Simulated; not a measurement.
# Neighbours in EuCd₂Sb₂, shell by shell

EuCd₂Sb₂ (space group P3̄m1, No. 164), a = 4.624 Å and c = 7.279 Å. Cell and atoms were relaxed with PBEsol with D3(BJ) dispersion.

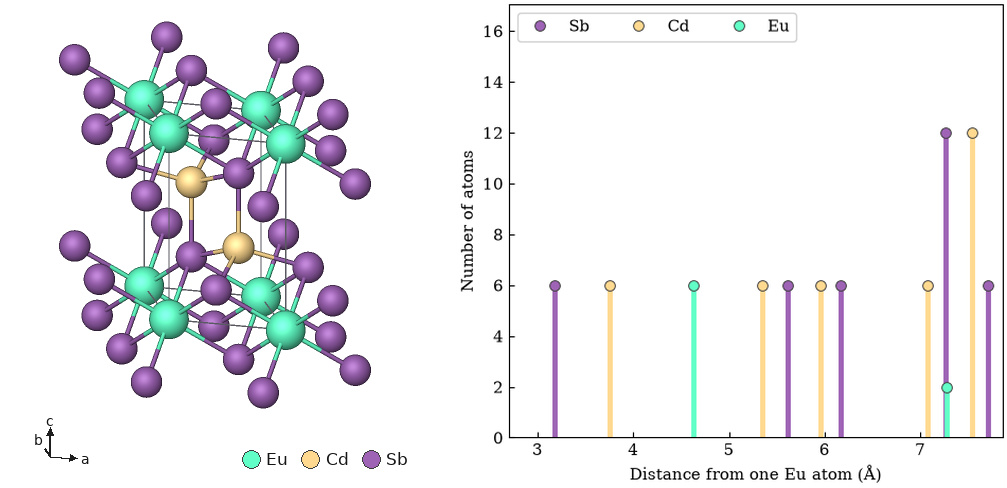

Counting outward from one Eu, the atoms come in shells: 6 Sb at 3.18 Å, 6 Cd at 3.76 Å, 6 Eu at 4.62 Å and 6 Cd at 5.35 Å. These are the distances at which a pair distribution function of the crystal peaks. The nearest other Eu atoms lie 4.62 Å away, 1.46 times as far as the first shell.

| distance (Å) | element | atoms |
| --- | --- | --- |
| 3.177 | Sb | 6 |
| 3.756 | Cd | 6 |
| 4.624 | Eu | 6 |
| 5.350 | Cd | 6 |
| 5.610 | Sb | 6 |
| 5.957 | Cd | 6 |
| 6.165 | Sb | 6 |
| 7.071 | Cd | 6 |
| 7.269 | Sb | 12 |
| 7.279 | Eu | 2 |
| 7.541 | Cd | 12 |
| 7.706 | Sb | 6 |

Measured cost: 1.8 min on 4 threads of AMD EPYC (Zen 3), shared host (cell relaxation, PBEsol+D3(BJ), spin-polarised, EuCd2Sb2, 5 atoms, k-mesh 12×12×6, cutoff 420 eV).
